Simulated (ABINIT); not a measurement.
# Infrared spectrum of BAs from first principles

BAs in the cubic space group F4̄3m; a = 4.731 Å. The modes were computed with LDA in ABINIT (a plane-wave cutoff of 653 eV and 8 × 8 × 8 k-points), at the computed lattice constants. Each line is drawn with a width of 12 cm⁻¹, chosen for the plot; the lines are those of transverse modes, and the longitudinal ones of polar modes lie higher.

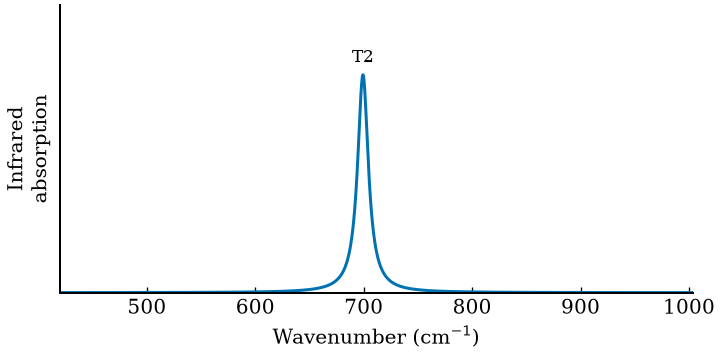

With two atoms in the primitive cell there are 3 optical modes. The two transverse ones lie at 699.3 cm⁻¹; the longitudinal one is lifted by its electric field. The vibrations raise the dielectric constant from 9.95 (electrons alone) to 10.07. By the Lyddane–Sachs–Teller relation the longitudinal partner of the single infrared mode then lies at 703 cm⁻¹.

Wall times in the study that this comes from, which may hold more runs than are used here (ABINIT, LDA, BAs, 2 atoms, k-mesh 8×8×8, cutoff 24 Ha), on shared hosts:

| run | hardware | wall time |
| --- | --- | --- |
| single point | 4 MPI ranks of Intel Xeon Platinum 8488C (Sapphire Rapids) | 5.6 s |
| zone-centre linear response | 4 MPI ranks of Intel Xeon Platinum 8488C (Sapphire Rapids) | 3.5 min |
| zone-centre analysis | 1 thread of Intel Xeon Platinum 8488C (Sapphire Rapids) | 0.72 s |

Each time is that of one step. Some steps read the files of earlier runs, which need not all be listed here.
